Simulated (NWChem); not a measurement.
# S2O (Disulfur monoxide) at B3LYP/6-31G(d) (Cartesian functions)

Wanted: energy and gradient of S2O (Disulfur monoxide). 

The calculation is run with NWChem 7.3.0.

2 further runs of the same task are left out: 2 set aside as unsound or not needed. Runs told in other sessions of the task aren't counted.

**The experiment to reproduce.**

NIST CCCBDB quotes, for the gas: dipole moment 1.47 D.

The runs below are set against these values where they give the same quantity.

## Step 1: Starting point

S2O: 3 atoms, total charge 0, spin state singlet. SMILES: `O=S=S`. Geometry: relaxed at PBE0-D4/def2-TZVP.

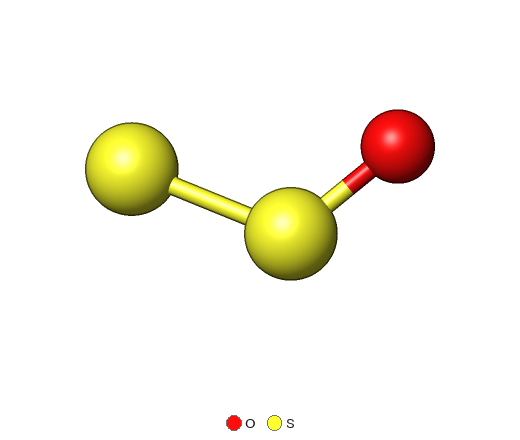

Viewed from a chosen angle; oxygen red, sulfur yellow.

## Step 2: Energy and forces at B3LYP/6-31G(d) (Cartesian functions)

os2.nw reads:

```
start os2
title "OS2 gradient"
memory stack 880 mb heap 220 mb global 1100 mb

geometry units angstroms noautosym nocenter noautoz
O        0.451630       1.204020       0.493170
S        0.529120      -0.205510       0.148940
S       -0.980740      -0.998510      -0.642110
end

basis
* library 6-31G*
end

dft
xc b3lyp
grid xfine
convergence energy 1e-08
iterations 100
mulliken
end

task dft gradient
```

Run with:

```bash
$ nwchem os2.nw > os2.out
```

Log:

```text
[...]
          Wavefunction type:  closed shell.
          No. of atoms     :     3
          No. of electrons :    40
[...]
          Charge           :     0
          Spin multiplicity:     1
[...]
          AO basis - number of functions:    53
[...]
              XC Information
              --------------
                         B3LYP Method XC Potential
                     Hartree-Fock (Exact) Exchange  0.200
                        Slater Exchange Functional  0.800 local
                    Becke 1988 Exchange Functional  0.720 non-local
              Lee-Yang-Parr Correlation Functional  0.810
                  VWN I RPA Correlation Functional  0.190 local
[...]
 d= 0,ls=0.0,diis     1   -871.4380706693 -1.01D+03  4.09D-02  1.05D+00     1.3
[...]
 d= 0,ls=0.0,diis    11   -871.5532125875 -3.06D-09  1.24D-06  2.38D-09     9.9
         Total DFT energy =     -871.553212587483
      One electron energy =    -1485.296258651289
           Coulomb energy =      531.380412731080
    Exchange-Corr. energy =      -59.979101218643
 Nuclear repulsion energy =      142.341734551369
[...]
      Total Density - Mulliken Population Analysis
     ---------------------------------------------
    Atom       Charge   Shell Charges
 -----------   ------   -------------------------------------------------------
    1 O    8     8.41   1.99  0.94  2.83  0.97  1.66  0.02
    2 S   16    15.44   2.00  1.99  5.97  1.47  2.72  0.46  0.61  0.22
    3 S   16    16.15   2.00  1.99  5.97  1.46  2.98  0.54  1.20  0.01
[...]
  wavefunction    = closed shell
                         DFT ENERGY GRADIENTS
    atom               coordinates                        gradient
                 x          y          z           x          y          z
   1 O       0.853457   2.275268   0.931956    0.000995  -0.038929  -0.009947
   2 S       0.999892  -0.388358   0.281456   -0.021729   0.026970  -0.001199
   3 S      -1.853330  -1.886910  -1.213412    0.020734   0.011959   0.011147
[...]
```

Wall time 13 s (1 thread of Intel Xeon Platinum 8223CL at 3.00GHz (Skylake/Cascade Lake), shared host); peak memory 0.12 GiB.

## Step 3: Summary of results

At B3LYP/6-31G* (Cartesian functions):

| quantity | value |
| --- | --- |
| total energy | -871.55321 Eh |
| dipole moment | 1.46 D |
| HOMO energy | -7.76 eV |
| LUMO energy | -4.05 eV |
| HOMO–LUMO gap | 3.70 eV |
| largest force on an atom | 2.067 eV/Å |

In words: The largest force is 2.07 eV/Å: the shape isn't a stationary point for this species at this level. The measured dipole moment is 1.47 D (NIST CCCBDB); the computed value is within 0.01 D.
